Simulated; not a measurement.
# LaTaO: what a guessed cell relaxes into, part 2 of 3

The task: take a trial cell of LaTaO to zero force and stress.

DFT PBE, scalar-relativistic, plane waves, PAW. The steps go on from the part before.

## Step 4: Coarse relaxation

Contents of input.yaml:

```yaml
crystal:
  lattice:
    - [3.90277191, 0.0, 0.0]
    - [0.0, 3.90277191, 0.0]
    - [0.0, 0.0, 7.37128149]
  atoms:
    - { symbol: La, position: [0.0, 0.5, 0.35718429] }
    - { symbol: La, position: [0.5, 0.0, 0.64281571] }
    - { symbol: Ta, position: [0.5, 0.0, 0.21371917] }
    - { symbol: Ta, position: [0.0, 0.5, 0.78628083] }
    - { symbol: O, position: [0.0, 0.0, 0.0] }
    - { symbol: O, position: [0.5, 0.5, 0.0] }
basis:
  ecutwfc: 420
kpoints:
  mp_grid: { grid: [4, 4, 4] }
hamiltonian:
  xc: pbe
scf:
  occupations: { method: gaussian, width: 0.1 }
  lower_state_search: "off"
output:
  forces: true
  stress: true
  eigenvalues: true
relax:
  adjacent_minimum: "off"
  f_tol: 0.04
  max_steps: 70
  cell: { stress_tol: 0.4 }
```

Started as:

```bash
> dft run input.yaml --threads 1 --pin off --max-ram 2560MiB --backend cpu --events-out ev --progress --plain --runs-dir out
```

Standard output:

```text
Warning: RAYON_NUM_THREADS=1 ignored (pool sized by the plan → 1); use --threads N
Engine: dft, aarch64-unknown-linux-gnu
Pseudopotentials: kind: paw
Pseudopotential: La, paw, valence charge 11, recommended cutoff 420 eV (normal), La.paw
Pseudopotential: Ta, paw, valence charge 13, recommended cutoff 420 eV (normal), Ta.paw
Pseudopotential: O, paw, valence charge 6, recommended cutoff 420 eV (normal), O.paw
Functional definition: PBE
  parameter kappa = 0.804
  parameter beta = 0.06672455060314922
  exchange = pbe_x(kappa = kappa, mu = beta*pi^2/3)
  correlation = pbe_c(beta = beta)
Crystal: 6 atoms, lattice volume = 112.277 Å³
Basis set: ecut = 420 eV, 2201 PW (Γ), exchange–correlation on 54×54×100 points (8 copies of the dense FFT grid, shifted against one another)
Bands: 36, of which v1, the nominal top of the filled ones, is band 30 counted from 1 (29 counted from 0)
Symmetry: 16 space group operations
Space group: P4/nmm (ITA 129), of the structure as read, at distance tolerance 4.8e-5 Å
k-points: 18 of 64
Non-local potential: La, projectors of the file, l = 0: 3, l = 1: 2, l = 2: 2, l = 3: 3
Non-local potential: Ta, projectors of the file, l = 0: 3, l = 1: 2, l = 2: 2, l = 3: 1
Non-local potential: O, projectors of the file, l = 0: 2, l = 1: 2, l = 2: 1
PAW form: soft (Blöchl's): semilocal exchange-correlation on the pseudo side does not see the compensation charge
PAW one-centre angular grid: La, 590 points (default); XC on 64 Gauss nodes
PAW one-centre angular grid: Ta, 590 points (default); XC on 64 Gauss nodes
PAW one-centre angular grid: O, 110 points (default); XC on 64 Gauss nodes
Initial density: superposition of atomic densities (neutral atoms: chi_scale 0, normalization atom), corrected by the library's trained network
Initial wavefunctions: pseudopotential atomic-orbital guess
Functional: x = pbe(κ = 0.804, μ = 0.2195149727645171), c = pbe(β = 0.06672455060314922)
SCF iter   1: F=—  HF=-33494.352611 eV  |F-HF|=—  |Δ(HF+E_count)|=         —  Δρ=1.27e-2  dr2=2.60e-1  ethr=1.77e-3  ⟨swp⟩=5.2  Hψ=2611  notcnv=0
preconditioner: auto → Kerker (q_TF=auto, 2.458 Å⁻¹)  [metal: Δε(μ)=0.047 eV  Ē_g=8.815 eV  σ=0.100 eV  W_gap=0.26  n_scr=36 (ndim 8)  ℏωp=22.2 eV  f_vac=0.000  D(μ)=5.75/eV (n_scr^D=54)]
SCF iter   2: F=—  HF=-33494.323105 eV  |F-HF|=—  |Δ(HF+E_count)|=   2.95e-2  Δρ=6.56e-3  dr2=6.49e-2  ethr=4.34e-4  ⟨swp⟩=2.2  Hψ=931  notcnv=0  defer=15
SCF iter   3: F=—  HF=-33494.313067 eV  |F-HF|=—  |Δ(HF+E_count)|=   1.00e-2  Δρ=1.34e-3  dr2=3.13e-3  ethr=1.08e-4  ⟨swp⟩=2.5  Hψ=1255  notcnv=0  defer=15
SCF iter   4: F=—  HF=-33494.312818 eV  |F-HF|=—  |Δ(HF+E_count)|=   2.49e-4  Δρ=3.27e-4  dr2=2.31e-4  ethr=5.21e-6  ⟨swp⟩=2.1  Hψ=862  notcnv=0  defer=15
SCF iter   5: F=—  HF=-33494.312810 eV  |F-HF|=—  |Δ(HF+E_count)|=   7.70e-6  Δρ=8.30e-5  dr2=2.44e-5  ethr=3.86e-7  ⟨swp⟩=2.4  Hψ=1018  notcnv=0  defer=15
SCF iter   6: F=—  HF=-33494.312808 eV  |F-HF|=—  |Δ(HF+E_count)|=   1.92e-6  Δρ=2.40e-5  dr2=3.27e-6  ethr=4.07e-8  ⟨swp⟩=2.2  Hψ=985  notcnv=0  defer=15
SCF iter   7: F=—  HF=-33494.312808 eV  |F-HF|=—  |Δ(HF+E_count)|=   2.54e-7  Δρ=1.13e-5  dr2=2.54e-7  ethr=5.45e-9  ⟨swp⟩=2.2  Hψ=956  notcnv=0  defer=15
SCF iter   8: F=-33494.312808 eV  HF=-33494.312808 eV  |F-HF|=7.22e-9  |Δ(HF+E_count)|=   4.91e-9  Δρ=3.15e-6  dr2=2.51e-8  ethr=1.67e-10  ⟨swp⟩=8.9  Hψ=3108  notcnv=0
SCF 1 converged in 8 iterations: F = -33494.312808 eV  dr2 = 2.51e-8
relax step   1: F+E_penalty+E_count = -33494.31280823 eV  Δ(F+E_penalty+E_count) = +0.000e0 eV  max|allowed force component| = 5.116e0 eV/Å  Δτ_max = 0.0000 Å  P = -3.672 GPa  Ω = 112.277 Å³  (8 SCF iters, dr2 threshold 1.00e-7 eV, accepted)
Crystal: 6 atoms, lattice volume = 111.297 Å³
Basis set: ecut = 420 eV, 2177 PW (Γ), exchange–correlation on 54×54×100 points (8 copies of the dense FFT grid, shifted against one another)
Initial density: handed on by an earlier stage of this run
Initial wavefunctions: those handed on with the density
iter 1 solved again at ethr=1.46e-3 eV; its pass at ethr=3.10e-3 eV (dr2=8.74e-1 eV) is discarded
SCF iter   1: F=—  HF=-33496.227251 eV  |F-HF|=—  |Δ(HF+E_count)|=         —  Δρ=1.90e-2  dr2=8.93e-1  ethr=1.46e-3  ⟨swp⟩=1.1  Hψ=4001  notcnv=0
preconditioner: auto → Kerker (q_TF=auto, 2.461 Å⁻¹)  [metal: Δε(μ)=0.048 eV  Ē_g=9.221 eV  σ=0.100 eV  W_gap=0.27  n_scr=36 (ndim 8)  ℏωp=22.3 eV  f_vac=0.000  D(μ)=10.27/eV (n_scr^D=132)]
SCF iter   2: F=—  HF=-33496.143659 eV  |F-HF|=—  |Δ(HF+E_count)|=   8.36e-2  Δρ=9.13e-3  dr2=1.67e-1  ethr=1.46e-3  ⟨swp⟩=2.8  Hψ=861  notcnv=0
SCF iter   3: F=—  HF=-33496.125002 eV  |F-HF|=—  |Δ(HF+E_count)|=   1.87e-2  Δρ=1.85e-3  dr2=5.22e-3  ethr=2.78e-4  ⟨swp⟩=2.0  Hψ=913  notcnv=0
SCF iter   4: F=—  HF=-33496.124524 eV  |F-HF|=—  |Δ(HF+E_count)|=   4.78e-4  Δρ=4.66e-4  dr2=5.86e-4  ethr=8.69e-6  ⟨swp⟩=2.2  Hψ=1137  notcnv=0
SCF iter   5: F=—  HF=-33496.124397 eV  |F-HF|=—  |Δ(HF+E_count)|=   1.28e-4  Δρ=2.47e-4  dr2=1.15e-4  ethr=9.77e-7  ⟨swp⟩=2.0  Hψ=999  notcnv=0
SCF iter   6: F=—  HF=-33496.124383 eV  |F-HF|=—  |Δ(HF+E_count)|=   1.41e-5  Δρ=6.64e-5  dr2=9.91e-6  ethr=1.92e-7  ⟨swp⟩=2.0  Hψ=920  notcnv=0
SCF iter   7: F=-33496.124381 eV  HF=-33496.124381 eV  |F-HF|=1.74e-7  |Δ(HF+E_count)|=   1.31e-6  Δρ=1.61e-5  dr2=4.70e-7  ethr=1.00e-9  ⟨swp⟩=5.5  Hψ=3701  notcnv=0
SCF 2 converged in 7 iterations: F = -33496.124381 eV  dr2 = 4.70e-7
relax step   2: F+E_penalty+E_count = -33496.12438105 eV  Δ(F+E_penalty+E_count) = -1.812e0 eV  max|allowed force component| = 3.192e0 eV/Å  Δτ_max = 0.1990 Å  P = -2.129 GPa  Ω = 111.297 Å³  energy of the carried Pulay correction = +1.436e-3 eV  (7 SCF iters, dr2 threshold 6.00e-7 eV, accepted)
Crystal: 6 atoms, lattice volume = 109.913 Å³
Basis set: ecut = 420 eV, 2159 PW (Γ), exchange–correlation on 54×54×100 points (8 copies of the dense FFT grid, shifted against one another)
iter 1 solved again at ethr=1.23e-3 eV; its pass at ethr=3.10e-3 eV (dr2=7.38e-1 eV) is discarded
SCF iter   1: F=—  HF=-33497.261204 eV  |F-HF|=—  |Δ(HF+E_count)|=         —  Δρ=1.96e-2  dr2=7.57e-1  ethr=1.23e-3  ⟨swp⟩=1.0  Hψ=4165  notcnv=0
preconditioner: auto → Kerker (q_TF=auto, 2.466 Å⁻¹)  [metal: Δε(μ)=0.011 eV  Ē_g=9.759 eV  σ=0.100 eV  W_gap=0.06  n_scr=36 (ndim 8)  ℏωp=22.4 eV  f_vac=0.000  D(μ)=8.24/eV (n_scr^D=108)]
SCF iter   2: F=—  HF=-33497.195763 eV  |F-HF|=—  |Δ(HF+E_count)|=   6.54e-2  Δρ=9.44e-3  dr2=1.29e-1  ethr=1.23e-3  ⟨swp⟩=2.6  Hψ=765  notcnv=0
SCF iter   3: F=—  HF=-33497.182030 eV  |F-HF|=—  |Δ(HF+E_count)|=   1.37e-2  Δρ=1.74e-3  dr2=4.19e-3  ethr=2.14e-4  ⟨swp⟩=2.0  Hψ=898  notcnv=0
SCF iter   4: F=—  HF=-33497.181791 eV  |F-HF|=—  |Δ(HF+E_count)|=   2.39e-4  Δρ=5.98e-4  dr2=3.27e-4  ethr=6.99e-6  ⟨swp⟩=2.0  Hψ=1076  notcnv=0
SCF iter   5: F=—  HF=-33497.181705 eV  |F-HF|=—  |Δ(HF+E_count)|=   8.61e-5  Δρ=2.01e-4  dr2=8.88e-5  ethr=5.45e-7  ⟨swp⟩=2.0  Hψ=1048  notcnv=0
SCF iter   6: F=—  HF=-33497.181696 eV  |F-HF|=—  |Δ(HF+E_count)|=   8.35e-6  Δρ=4.74e-5  dr2=5.14e-6  ethr=1.48e-7  ⟨swp⟩=2.0  Hψ=966  notcnv=0
SCF iter   7: F=-33497.181696 eV  HF=-33497.181696 eV  |F-HF|=1.58e-8  |Δ(HF+E_count)|=   1.10e-7  Δρ=8.92e-6  dr2=7.43e-8  ethr=1.00e-9  ⟨swp⟩=8.7  Hψ=3589  notcnv=0
SCF 3 converged in 7 iterations: F = -33497.181696 eV  dr2 = 7.43e-8
relax step   3: F+E_penalty+E_count = -33497.18169626 eV  Δ(F+E_penalty+E_count) = -1.057e0 eV  max|allowed force component| = 1.846e0 eV/Å  Δτ_max = 0.1953 Å  P = +1.587 GPa  Ω = 109.913 Å³  energy of the carried Pulay correction = +3.488e-3 eV  (7 SCF iters, dr2 threshold 6.00e-7 eV, accepted)
[... from here on, the SCF cycles and remarks between the steps are left out ...]
relax step   4: F+E_penalty+E_count = -33498.19689238 eV  Δ(F+E_penalty+E_count) = -1.015e0 eV  max|allowed force component| = 1.475e0 eV/Å  Δτ_max = 0.1950 Å  P = +1.124 GPa  Ω = 111.815 Å³  energy of the carried Pulay correction = +6.762e-4 eV  (7 SCF iters, dr2 threshold 6.00e-7 eV, accepted)
relax step   5: F+E_penalty+E_count = -33499.01995016 eV  Δ(F+E_penalty+E_count) = -8.231e-1 eV  max|allowed force component| = 6.460e-1 eV/Å  Δτ_max = 0.1951 Å  P = +0.027 GPa  Ω = 112.898 Å³  energy of the carried Pulay correction = -9.053e-4 eV  (8 SCF iters, dr2 threshold 6.00e-7 eV, accepted)
relax step   6: F+E_penalty+E_count = -33499.15885255 eV  Δ(F+E_penalty+E_count) = -1.389e-1 eV  max|allowed force component| = 4.919e-1 eV/Å  Δτ_max = 0.1390 Å  P = -0.356 GPa  Ω = 112.154 Å³  energy of the carried Pulay correction = +1.789e-4 eV  (7 SCF iters, dr2 threshold 6.00e-7 eV, accepted)
relax step   7: F+E_penalty+E_count = -33499.14910362 eV  Δ(F+E_penalty+E_count) = +9.749e-3 eV  max|allowed force component| = 2.962e-1 eV/Å  Δτ_max = 0.0760 Å  P = -0.832 GPa  Ω = 112.824 Å³  energy of the carried Pulay correction = -7.977e-4 eV  (7 SCF iters, dr2 threshold 6.00e-7 eV, rejected (line search))
relax step   8: F+E_penalty+E_count = -33499.18123703 eV  Δ(F+E_penalty+E_count) = -2.238e-2 eV  max|allowed force component| = 7.271e-2 eV/Å  Δτ_max = 0.0380 Å  P = +0.019 GPa  Ω = 111.910 Å³  energy of the carried Pulay correction = +5.367e-4 eV  (9 SCF iters, accepted)
relax step   9: F+E_penalty+E_count = -33499.18211672 eV  Δ(F+E_penalty+E_count) = -8.797e-4 eV  max|allowed force component| = 5.323e-3 eV/Å  Δτ_max = 0.0093 Å  P = +0.061 GPa  Ω = 111.960 Å³  energy of the carried Pulay correction = +4.627e-4 eV  (6 SCF iters, dr2 threshold 3.30e-7 eV, accepted)
relax step  10: F+E_penalty+E_count = -33499.20134395 eV  Δ(F+E_penalty+E_count) = -1.923e-2 eV  max|allowed force component| = 5.613e-3 eV/Å  Δτ_max = 0.0000 Å  P = +0.289 GPa  Ω = 111.960 Å³  stress off target by 4.45e-1 GPa  SCF on the basis re-selected at this cell (its energy is not comparable with the rows above)  (6 SCF iters)
relax step  11: F+E_penalty+E_count = -33499.20137321 eV  Δ(F+E_penalty+E_count) = -2.927e-5 eV  max|allowed force component| = 4.596e-3 eV/Å  Δτ_max = 0.0016 Å  P = -0.083 GPa  Ω = 112.253 Å³  energy of the carried Pulay correction = -4.191e-4 eV  (6 SCF iters, dr2 threshold 4.96e-7 eV, accepted)
iter 1 solved again at ethr=6.01e-8 eV; its pass at ethr=3.10e-3 eV (dr2=3.61e-5 eV) is discarded
SCF iter   1: F=—  HF=-33499.201868 eV  |F-HF|=—  |Δ(HF+E_count)|=         —  Δρ=6.16e-5  dr2=1.59e-7  ethr=6.01e-8  ⟨swp⟩=4.7  Hψ=5254  notcnv=0
preconditioner: auto → Kerker (q_TF=auto, 2.458 Å⁻¹)  [metal: Δε(μ)=0.048 eV  Ē_g=10.452 eV  σ=0.100 eV  W_gap=0.26  n_scr=36 (ndim 8)  ℏωp=22.2 eV  f_vac=0.000  D(μ)=7.60/eV (n_scr^D=74)]
SCF iter   2: F=—  HF=-33499.201773 eV  |F-HF|=—  |Δ(HF+E_count)|=   9.53e-5  Δρ=3.11e-5  dr2=3.58e-8  ethr=2.65e-10  ⟨swp⟩=2.5  Hψ=1220  notcnv=0
iter 3 did not close the SCF: its close was put off for the readings that it lacked (scf_convergence_deferred on its scf_iter line)
SCF iter   3: F=-33499.201777 eV  HF=-33499.201777 eV  |F-HF|=7.47e-8  |Δ(HF+E_count)|=   4.45e-6  Δρ=4.25e-6  dr2=1.64e-9  ethr=5.97e-11  ⟨swp⟩=2.1  Hψ=818  notcnv=0
iter 4 did not close the SCF: its close was put off for the readings that it lacked (scf_convergence_deferred on its scf_iter line)
SCF iter   4: F=-33499.201777 eV  HF=-33499.201777 eV  |F-HF|=5.68e-10  |Δ(HF+E_count)|=   7.45e-8  Δρ=5.02e-7  dr2=1.69e-10  ethr=2.74e-12  ⟨swp⟩=2.0  Hψ=1126  notcnv=0
iter 5 did not close the SCF: its close was put off for the readings that it lacked (scf_convergence_deferred on its scf_iter line)
SCF iter   5: F=-33499.201777 eV  HF=-33499.201777 eV  |F-HF|=0.00e0  |Δ(HF+E_count)|=  5.82e-10  Δρ=1.02e-7  dr2=1.29e-11  ethr=1.00e-12  ⟨swp⟩=1.0  Hψ=648  notcnv=0
SCF iter   6: F=-33499.201777 eV  HF=-33499.201777 eV  |F-HF|=7.28e-12  |Δ(HF+E_count)|=  7.28e-12  Δρ=3.66e-8  dr2=8.10e-13  ethr=1.00e-12  ⟨swp⟩=3.9  Hψ=2100  notcnv=0
SCF 12 converged in 6 iterations: F = -33499.201777 eV  dr2 = 8.10e-13
relax step  12: F+E_penalty+E_count = -33499.20177723 eV  Δ(F+E_penalty+E_count) = -4.040e-4 eV  max|allowed force component| = 4.582e-3 eV/Å  Δτ_max = 0.0000 Å  P = -0.077 GPa  Ω = 112.253 Å³  stress off target by 8.96e-2 GPa  SCF on the basis re-selected at this cell (its energy is not comparable with the rows above)  (6 SCF iters)
basis re-selected at this cell: Δ(F+E_penalty+E_count) = -4.040e-4 eV, ΔP = +0.006 GPa vs the last step (what re-selecting the basis moved, of the pressure what is left beyond the Pulay correction that the steps carried, after the strain that the cell walked since its last selection, with what the two solves' SCF thresholds leave and, on support functions, any second-order correction that the steps lacked; it is no measure of the basis error at this ecutwfc). This SCF's stress stands 8.96e-2 GPa from its target on what of the cell is left free (relax.cell.stress_tol is 4.00e-1 GPa) and its largest allowed force component is 4.58e-3 eV/Å (relax.f_tol is 4.00e-2 eV/Å): within both
SCF converged after 6 iterations
Free energy (F): -33499.201777 eV
Harris-Foulkes:  -33499.201777 eV  (|F-HF|=7.28e-12)
Internal energy: -33499.163761 eV  (E = F + TS)
E sigma→0 (E₀):  -33499.182769 eV
Entropy (-TS):   -0.038016 eV (-6.336 meV/atom)
Fermi energy:    14.974561 eV
--- Per-component energies (eV) ---
  E_band       = -298.534585
  E_kinetic    = 1475.306850
  E_local      = -3194.315499  (includes V_loc(G=0)·N_el)
  E_nonlocal   = 315.041590
  E_hartree    = 1210.581570
  E_xc         = -864.671609
  E_vxc        = -894.013445  (∫ρ·V_xc dr)
  E_paw        = -27941.005331  (= ΣΔE_a)
  E_vpaw       = -421.722440  (= ΣTr[D̂ρ^β])
  E_aug_tail   = 0.005238  (compensation charges beyond the density's cutoff)
  E_ewald      = -4500.106570
  E_smearing   = -0.038016  (= −TS)
  E_closure    = 0.000000  (closes the sum)
  Σ components = -33499.201777   (vs F -33499.201777, Δ=0.00e0)
--- Forces (eV/Å), atoms counted from 1 ---
  atom   1  La     0.00000000     0.00000000    -0.00458210
  atom   2  La     0.00000000     0.00000000     0.00458210
  atom   3  Ta     0.00000000     0.00000000    -0.00438256
  atom   4  Ta     0.00000000     0.00000000     0.00438256
  atom   5  O      0.00000000     0.00000000    -0.00000000
  atom   6  O      0.00000000     0.00000000     0.00000000
  max |Σ_I F_I| component: 0.00e0 eV/Å
--- Stress (GPa, compression-positive) ---
       -0.089591       0.000000       0.000000
        0.000000      -0.089591       0.000000
        0.000000       0.000000      -0.053001
  P = ⅓ Tr σ = -0.0774 GPa (-0.774 kbar)
--- Band table (eV; the first three rows and the last of 18) ---
  k-point 0: bands = ["-53.8454", "-53.8149", "-20.6209", "-20.6209", "-20.3597", "-20.3597", "-20.1764", "-20.1094", "-17.3706", "-16.6313", "-6.3712", "-5.9704", "-1.6089", "-1.6089", "-0.9509", "-0.8884", "0.1559", "0.1559", "7.5877", "7.5877", "7.8936", "8.6607", "9.1234", "9.1234", "11.9843", "12.7963", "12.9952", "13.0023", "14.6280", "14.6280", "15.5694", "15.7310", "16.6879", "16.6879", "16.8200", "17.2163"]
  k-point 1: bands = ["-53.8454", "-53.8149", "-20.6209", "-20.6209", "-20.3597", "-20.3597", "-20.1765", "-20.1126", "-17.3639", "-16.6314", "-6.3750", "-5.9703", "-1.6110", "-1.6110", "-0.9996", "-0.8772", "0.1572", "0.1572", "7.5946", "7.5946", "7.8268", "8.6409", "9.1267", "9.1267", "12.5372", "12.8154", "13.1245", "13.4453", "14.8367", "14.8367", "15.5499", "15.5839", "16.2244", "16.2244", "16.8777", "16.9075"]
  k-point 2: bands = ["-53.8454", "-53.8149", "-20.6209", "-20.6209", "-20.3597", "-20.3597", "-20.1765", "-20.1157", "-17.3571", "-16.6314", "-6.3789", "-5.9703", "-1.6131", "-1.6131", "-1.0385", "-0.8755", "0.1585", "0.1585", "7.6013", "7.6013", "7.7664", "8.6222", "9.1304", "9.1304", "12.8352", "13.2574", "13.4532", "13.9171", "15.4224", "15.4243", "15.4243", "15.4297", "15.4297", "15.4612", "16.0354", "16.6154"]
  k-point 17: bands = ["-53.8295", "-53.8295", "-20.7697", "-20.7697", "-20.3229", "-20.3229", "-20.1361", "-20.1361", "-16.9579", "-16.9579", "-5.3293", "-5.3293", "-2.2190", "-2.2190", "-0.9536", "-0.9536", "0.2394", "0.2394", "6.0434", "6.0434", "7.7221", "7.7221", "8.8086", "8.8086", "14.2409", "14.2409", "14.3238", "14.3238", "14.5968", "14.5968", "15.5845", "15.5845", "17.0602", "17.0602", "17.0974", "17.0974"]
--- Relaxed structure (10 steps of the walk, 9 accepted, 2 SCFs on fresh bases) ---
  F+E_penalty+E_count = -33499.20177723 eV   max|allowed force component| = 4.582e-3 eV/Å   (the final SCF, on the basis selected at the relaxed cell)
  cell:  # Å, volume = 112.2534 Å³
    - [4.142985141845511, 9.15359615624603e-34, 0.0]
    - [9.15359615624603e-34, 4.14298514184551, 0.0]
    - [0.0, 0.0, 6.539922596139981]
  atoms:
    - { symbol: La, position: [8.529834892474459e-36, 0.5, 0.40601416779225363] }
    - { symbol: La, position: [0.5, -4.497841374562741e-37, 0.5939858322077465] }
    - { symbol: Ta, position: [0.5, 7.068036445741664e-37, 0.09176941132904856] }
    - { symbol: Ta, position: [-4.578159970537129e-36, 0.5, 0.9082305886709515] }
    - { symbol: O, position: [6.987717849767209e-36, -1.2208426588099037e-36, 1.0886449137100424e-35] }
    - { symbol: O, position: [0.5, 0.5, -2.1772898274200845e-36] }
```

It took 67 s on 1 thread of Arm Neoverse V2, shared host; peak memory 0.39 GiB.

The steps of the relaxation:

```csv
step,E - E(step 1) (eV/cell),largest force component (eV/Å),pressure (GPa),volume (Å³)
1,0.0000,5.1163,-3.67,112.28
2,-1.8116,3.1917,-2.13,111.30
3,-2.8689,1.8461,1.59,109.91
4,-3.8841,1.4746,1.12,111.81
5,-4.7071,0.6460,0.03,112.90
6,-4.8460,0.4919,-0.36,112.15
7,-4.8363,0.2962,-0.83,112.82
8,-4.8684,0.0727,0.02,111.91
9,-4.8693,0.0053,0.06,111.96
10,-4.8885,0.0056,0.29,111.96
11,-4.8886,0.0046,-0.08,112.25
12,-4.8890,0.0046,-0.08,112.25
```

Step 1 is the start. Steps 10, 12 each repeat the geometry before them on a plane-wave basis chosen anew, so the energy can jump there without any move. Step 7 was tried and not accepted.

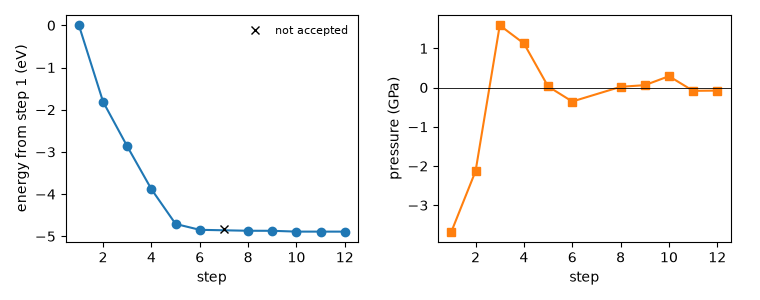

Energy and pressure along the relaxation.

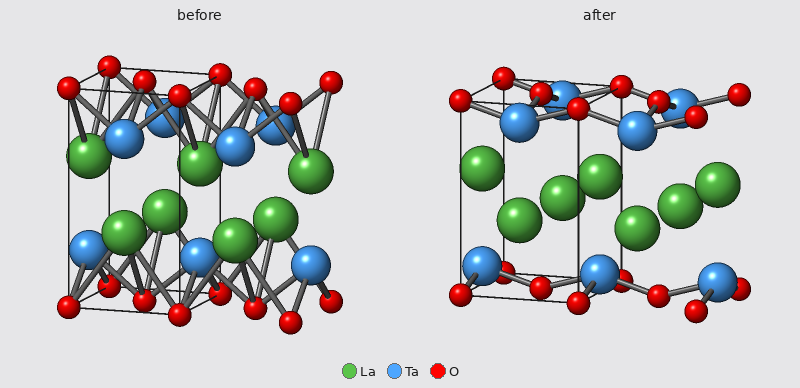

The structure before (left) and after (right) the relaxation, drawn at the same scale.

|  | before | after | change |
| --- | --- | --- | --- |
| a (Å) | 3.903 | 4.143 | +6.2 % |
| b (Å) | 3.903 | 4.143 | +6.2 % |
| c (Å) | 7.371 | 6.540 | -11.3 % |
| volume (Å³/atom) | 18.71 | 18.71 | 0.0 % |
| shortest distance (Å) | 2.508 | 2.157 | -14.0 % |
| space group (0.01 Å) | P4/nmm | P4/nmm | same |

Forces and stress were held to the start's 16 operations: a distortion of lower symmetry was not tested.

## Step 5: Spin check on a coarse mesh

Contents of input.yaml:

```yaml
crystal:
  lattice:
    - [4.1429851418, 0.0, 0.0]
    - [0.0, 4.1429851418, 0.0]
    - [0.0, 0.0, 6.5399225961]
  atoms:
    - { symbol: La, position: [0.0, 0.5, 0.4060141678] }
    - { symbol: La, position: [0.5, 0.0, 0.5939858322] }
    - { symbol: Ta, position: [0.5, 0.0, 0.0917694113], spin: 1.0 }
    - { symbol: Ta, position: [0.0, 0.5, 0.9082305887], spin: 1.0 }
    - { symbol: O, position: [0.0, 0.0, 0.0] }
    - { symbol: O, position: [0.5, 0.5, 0.0] }
basis:
  ecutwfc: 420
kpoints:
  mp_grid: { grid: [4, 4, 4] }
hamiltonian:
  xc: pbe
scf:
  occupations: { method: gaussian, width: 0.1 }
  lower_state_search: "off"
output:
  forces: true
  stress: true
  eigenvalues: true
  populations: true
magnetization:
  spin_polarized: true
```

Started as:

```bash
> dft run input.yaml --threads 1 --pin off --max-ram 2560MiB --backend cpu --events-out ev --progress --plain --runs-dir out
```

Standard output, shortened:

```text
[...]
SCF converged after 18 iterations
Magnetization: 0.0000 μB (30.0000 up, 30.0000 down)
Absolute magnetization: 0.0000 μB (∫|ρ↑−ρ↓|, with the PAW one-centre terms)
Spin contamination: 0.0000 ħ² per cell (⟨S²⟩ above its minimum at these occupations)
[...]
        0.000000       0.000000      -0.053002
  P = ⅓ Tr σ = -0.0774 GPa (-0.774 kbar)
--- Band table (eV; the first three rows and the last of 36) ---
[...]
--- Löwdin populations: 6 sites ---
  site symbol       q [e]    m [muB]
     0     La     11.1662     0.0000
     1     La     11.1662     0.0000
     2     Ta     12.1449     0.0000
     3     Ta     12.1449     0.0000
     4      O      6.5988     0.0000
     5      O      6.5988     0.0000
  spilling = 0.003003 (of n_electrons = 60.000000)
```

Run time: 26 s. Hardware: 1 thread of Arm Neoverse V2, shared host; peak memory 0.45 GiB.

Site by site:

```
atom  Löwdin electrons
 La1             11.17
 La2             11.17
 Ta3             12.15
 Ta4             12.15
  O5              6.60
  O6              6.60
```

The Löwdin counts miss 0.18 of the 60 electrons, which the atomic orbitals do not span, so they are no charges.

The same cell is solved with trial moments on Ta. The largest site moment that stays is 0.00 μB and the cell's total 0.00 μB. The workflow keeps spin only above 0.25 μB on a site, so the next run goes without spin.

(Part 2 of 3 ends here.)
